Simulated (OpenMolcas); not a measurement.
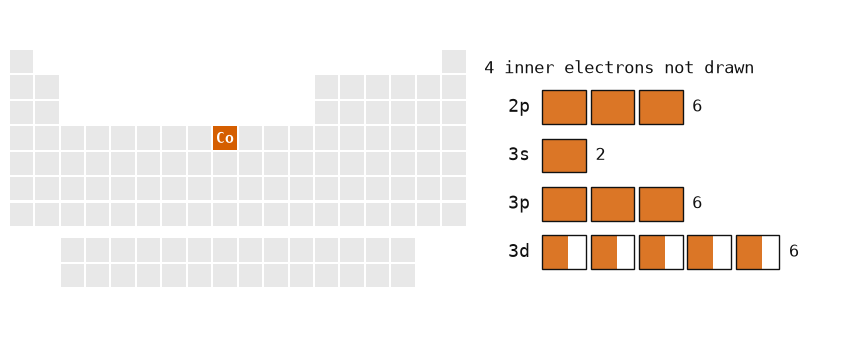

*Left, the place of cobalt in the periodic table; right, the outer shells of the leading configuration of the lowest level: a box for each of the 2l + 1 orbitals, shaded by the share of the shell that is filled, with the electron count at the right.*

**Multiconfigurational calculation: Co³⁺ (part 1 of 2)**

System: Co³⁺, among 5 point charges of −2.6 e at 2.03 Å, trigonal bipyramid (D3h), axial distortion 1.13, whose field is part of the energies.
Method: state-averaged CASSCF, active space 6 electrons in the shell 3d, basis ANO-RCC-VTZP, DKH2 scalar Hamiltonian, spin-orbit coupling by RASSI with atomic mean-field integrals (OpenMolcas).

Log (extracts):
```
--- SEWARD ---
Basis set label: CO.ANO-RCC...6S5P3D2F1G.

      Electronic valence basis set:
      ------------------
      Associated Effective Charge  27.000000 au
      Associated Actual Charge     27.000000 au
      Nuclear Model: Point charge

      Shell  nPrim  nBasis  Cartesian Spherical Contaminant
         s      21       6        X
         p      15       5        X
         d      10       3                 X
         f       6       2                 X
         g       4       1                 X
                  Relativistic Douglas-Kroll-Hess integrals:
                    - DKH order of Hamiltonian: 2
                    - DKH order of Properties : 0
                  Atomic mean-field integrals
--- RASSCF ---
Wave function specifications:
      -----------------------------

      Number of closed shell electrons          18
      Number of electrons in active shells       6
      Max number of holes in RAS1 space          0
      Max nr of electrons in RAS3 space          0
      Number of inactive orbitals                9
      Number of active orbitals                  5
      Number of secondary orbitals              45
      Spin quantum number                      2.0
      State symmetry                             1
Orbital specifications:
      -----------------------

      Symmetry species                           1
                                                 a
      Frozen orbitals                            0
      Inactive orbitals                          9
      Active orbitals                            5
      RAS1 orbitals                              0
      RAS2 orbitals                              5
      RAS3 orbitals                              0
      Secondary orbitals                        45
      Deleted orbitals                           0
      Number of basis functions                 59
      Number of CSFs                             5
      Number of root(s) required                 5
      Iter CI   SX   CI       RASSCF       Energy    max ROT     max BLB   max BLB  Level Ln srch  Step   QN
          iter iter root      energy       change     param      element    value   shift minimum  type update
 Nr of preliminary CI iterations:   1
      Total energies have been shifted. Add                -1000.00 au
        1   1   10    0  -399.21083950    0.00E+00   1.72E-01*  12  29 1  5.03E-01*  0.00   0.00    SX    NO
        2   1   12    0  -399.48226614   -2.71E-01*  6.71E-02    9  23 1  3.60E-01*  0.06   0.00    SX    NO
        3   1   11    0  -399.52023399   -3.80E-02*  5.21E-02    7  21 1 -1.70E-01*  0.00   0.00    SX    NO
        4   1   12    0  -399.53421779   -1.40E-02*  3.80E-02    9  23 1  1.27E-01*  0.00   0.00    SX    NO
        5   1   11    0  -399.53971132   -5.49E-03* -1.50E-02    9  23 1 -8.90E-02*  0.00   0.58    LS   YES
        6   1   10    0  -399.54626395   -6.55E-03* -2.32E-03   13  30 1  4.84E-03*  0.00   1.07    QN   YES
        7   1    7    0  -399.54630016   -3.62E-05*  1.39E-03   13  35 1 -8.04E-04*  0.00   0.90    QN   YES
        8   1    8    0  -399.54630171   -1.55E-06* -3.81E-04   13  35 1  3.75E-04*  0.00   0.72    QN   YES
        9   1    6    0  -399.54630204   -3.31E-07* -8.53E-06   11  28 1  1.47E-05   0.00   0.99    QN   YES
       10   1    5    0  -399.54630204   -4.65E-10   2.20E-06    9  23 1  2.93E-06   0.00   0.97    QN   YES
      Convergence after 10 iterations
       11   1    5    0  -399.54630204   -1.11E-11   2.20E-06   10  32 1  7.15E-07   0.00   0.97    QN   YES
      Natural orbitals and occupation numbers for root  1
      sym 1:   1.000000   2.000000   1.000000   1.000000   1.000000
      Natural orbitals and occupation numbers for root  2
      sym 1:   2.000000   1.000000   1.000000   1.000000   1.000000
      Natural orbitals and occupation numbers for root  3
      sym 1:   2.000000   1.000000   1.000000   1.000000   1.000000
::    RASSCF root number  1 Total energy:  -1399.55261413
::    RASSCF root number  2 Total energy:  -1399.55261412
::    RASSCF root number  3 Total energy:  -1399.54303898
::    RASSCF root number  4 Total energy:  -1399.54303897
::    RASSCF root number  5 Total energy:  -1399.54020400
--- RASSCF ---
Wave function specifications:
      -----------------------------

      Number of closed shell electrons          18
      Number of electrons in active shells       6
      Max number of holes in RAS1 space          0
      Max nr of electrons in RAS3 space          0
      Number of inactive orbitals                9
      Number of active orbitals                  5
      Number of secondary orbitals              45
      Spin quantum number                      1.0
      State symmetry                             1
Orbital specifications:
      -----------------------

      Symmetry species                           1
                                                 a
      Frozen orbitals                            0
      Inactive orbitals                          9
      Active orbitals                            5
      RAS1 orbitals                              0
      RAS2 orbitals                              5
      RAS3 orbitals                              0
      Secondary orbitals                        45
      Deleted orbitals                           0
      Number of basis functions                 59
      Number of CSFs                            45
      Number of root(s) required                45
      Iter CI   SX   CI       RASSCF       Energy    max ROT     max BLB   max BLB  Level Ln srch  Step   QN
          iter iter root      energy       change     param      element    value   shift minimum  type update
 Nr of preliminary CI iterations:   1
      Total energies have been shifted. Add                -1000.00 au
        1   1    8    0  -399.36713916    0.00E+00   1.01E-02   11  28 1 -2.08E-02*  0.00   0.00    SX    NO
        2   1   10    0  -399.36768415   -5.45E-04*  5.59E-03    7  23 1 -2.15E-02*  0.00   0.00    SX    NO
        3   1   10    0  -399.36781274   -1.29E-04* -4.46E-03    7  23 1  1.29E-02*  0.00   0.00    SX    NO
        4   1   10    0  -399.36787817   -6.54E-05* -3.29E-03    7  23 1 -9.97E-03*  0.00   0.00    SX    NO
        5   1   10    0  -399.36791454   -3.64E-05*  1.39E-03    7  23 1  7.32E-03*  0.00   0.57    LS   YES
        6   1    6    0  -399.36795833   -4.38E-05* -1.39E-05   11  28 1 -3.58E-05   0.00   1.01    QN   YES
        7   1    5    0  -399.36795834   -2.30E-09   3.64E-06    7  23 1 -3.90E-06   0.00   1.01    QN   YES
      Convergence after  7 iterations
        8   1    5    0  -399.36795834   -3.48E-11   3.64E-06    8  22 1 -1.16E-06   0.00   1.01    QN   YES
      Natural orbitals and occupation numbers for root  1
      sym 1:   1.771740   1.771740   1.090422   1.090422   0.275675
      Natural orbitals and occupation numbers for root  2
      sym 1:   1.500000   1.500000   1.000000   1.000000   1.000000
      Natural orbitals and occupation numbers for root  3
      sym 1:   1.500000   1.500000   1.000000   1.000000   1.000000
::    RASSCF root number  1 Total energy:  -1399.43846303
::    RASSCF root number  2 Total energy:  -1399.43578312
::    RASSCF root number  3 Total energy:  -1399.43578312
::    RASSCF root number  4 Total energy:  -1399.43423756
::    RASSCF root number  5 Total energy:  -1399.43423756
::    RASSCF root number  6 Total energy:  -1399.43015467
::    RASSCF root number  7 Total energy:  -1399.43015466
::    RASSCF root number  8 Total energy:  -1399.42913309
::    RASSCF root number  9 Total energy:  -1399.42913309
::    RASSCF root number 10 Total energy:  -1399.42571082
::    RASSCF root number 11 Total energy:  -1399.42571082
::    RASSCF root number 12 Total energy:  -1399.42059296
::    RASSCF root number 13 Total energy:  -1399.42059296
::    RASSCF root number 14 Total energy:  -1399.41784015
::    RASSCF root number 15 Total energy:  -1399.41163175
::    RASSCF root number 16 Total energy:  -1399.41163175
::    RASSCF root number 17 Total energy:  -1399.41113988
::    RASSCF root number 18 Total energy:  -1399.41113988
::    RASSCF root number 19 Total energy:  -1399.41072375
::    RASSCF root number 20 Total energy:  -1399.41072374
::    RASSCF root number 21 Total energy:  -1399.40975753
::    RASSCF root number 22 Total energy:  -1399.40297558
::    RASSCF root number 23 Total energy:  -1399.40297558
::    RASSCF root number 24 Total energy:  -1399.40159999
::    RASSCF root number 25 Total energy:  -1399.40159999
::    RASSCF root number 26 Total energy:  -1399.39562104
::    RASSCF root number 27 Total energy:  -1399.39562104
::    RASSCF root number 28 Total energy:  -1399.39543908
::    RASSCF root number 29 Total energy:  -1399.39438255
::    RASSCF root number 30 Total energy:  -1399.39438255
--- RASSCF ---
Wave function specifications:
      -----------------------------

      Number of closed shell electrons          18
      Number of electrons in active shells       6
      Max number of holes in RAS1 space          0
      Max nr of electrons in RAS3 space          0
      Number of inactive orbitals                9
      Number of active orbitals                  5
      Number of secondary orbitals              45
      Spin quantum number                      0.0
      State symmetry                             1
Orbital specifications:
      -----------------------

      Symmetry species                           1
                                                 a
      Frozen orbitals                            0
      Inactive orbitals                          9
      Active orbitals                            5
      RAS1 orbitals                              0
      RAS2 orbitals                              5
      RAS3 orbitals                              0
      Secondary orbitals                        45
      Deleted orbitals                           0
      Number of basis functions                 59
      Number of CSFs                            50
      Number of root(s) required                50
      Iter CI   SX   CI       RASSCF       Energy    max ROT     max BLB   max BLB  Level Ln srch  Step   QN
          iter iter root      energy       change     param      element    value   shift minimum  type update
 Nr of preliminary CI iterations:   1
      Total energies have been shifted. Add                -1000.00 au
        1   1    8    0  -399.27919449    0.00E+00   4.69E-03   12  31 1 -1.02E-02*  0.00   0.00    SX    NO
        2   1   10    0  -399.27932890   -1.34E-04*  2.58E-03    7  23 1 -1.07E-02*  0.00   0.00    SX    NO
        3   1   10    0  -399.27936052   -3.16E-05* -2.05E-03    7  23 1  6.46E-03*  0.00   0.00    SX    NO
        4   1   10    0  -399.27937693   -1.64E-05* -1.50E-03    7  23 1 -5.02E-03*  0.00   0.00    SX    NO
        5   1    9    0  -399.27938604   -9.11E-06*  6.39E-04    7  23 1  3.70E-03*  0.00   0.57    LS   YES
        6   1    5    0  -399.27939723   -1.12E-05*  4.11E-06   14  29 1  1.04E-05   0.00   1.00    QN   YES
        7   1    4    0  -399.27939723   -3.09E-10   1.03E-06    7  23 1 -2.42E-06   0.00   1.08    QN   YES
      Convergence after  7 iterations
        8   1    4    0  -399.27939723   -9.32E-12   1.03E-06   12  31 1  2.17E-07   0.00   1.08    QN   YES
      Natural orbitals and occupation numbers for root  1
      sym 1:   1.001337   1.897427   1.001338   1.897427   0.202472
      Natural orbitals and occupation numbers for root  2
      sym 1:   1.001339   1.897427   1.001336   1.897427   0.202472
      Natural orbitals and occupation numbers for root  3
      sym 1:   1.000001   1.500000   0.999999   1.500000   1.000000
::    RASSCF root number  1 Total energy:  -1399.38366250
::    RASSCF root number  2 Total energy:  -1399.38366250
::    RASSCF root number  3 Total energy:  -1399.37776499
::    RASSCF root number  4 Total energy:  -1399.37776499
::    RASSCF root number  5 Total energy:  -1399.37719172
::    RASSCF root number  6 Total energy:  -1399.37719172
::    RASSCF root number  7 Total energy:  -1399.37467789
::    RASSCF root number  8 Total energy:  -1399.37093359
::    RASSCF root number  9 Total energy:  -1399.37093359
::    RASSCF root number 10 Total energy:  -1399.37060995
::    RASSCF root number 11 Total energy:  -1399.37060995
::    RASSCF root number 12 Total energy:  -1399.36710018
::    RASSCF root number 13 Total energy:  -1399.36710018
::    RASSCF root number 14 Total energy:  -1399.36316905
::    RASSCF root number 15 Total energy:  -1399.36316905
::    RASSCF root number 16 Total energy:  -1399.36242222
::    RASSCF root number 17 Total energy:  -1399.36222965
::    RASSCF root number 18 Total energy:  -1399.36222965
::    RASSCF root number 19 Total energy:  -1399.35934591
::    RASSCF root number 20 Total energy:  -1399.35934590
::    RASSCF root number 21 Total energy:  -1399.35431837
::    RASSCF root number 22 Total energy:  -1399.35431837
::    RASSCF root number 23 Total energy:  -1399.33087520
::    RASSCF root number 24 Total energy:  -1399.32102843
::    RASSCF root number 25 Total energy:  -1399.32102843
::    RASSCF root number 26 Total energy:  -1399.31749954
::    RASSCF root number 27 Total energy:  -1399.31749953
::    RASSCF root number 28 Total energy:  -1399.30846208
::    RASSCF root number 29 Total energy:  -1399.28182937
::    RASSCF root number 30 Total energy:  -1399.28182937
```

(Continued in part 2.) Outcome of the run: converged.

The OpenMolcas run behind this needed 15 s of wall time on one thread (processor not recorded).
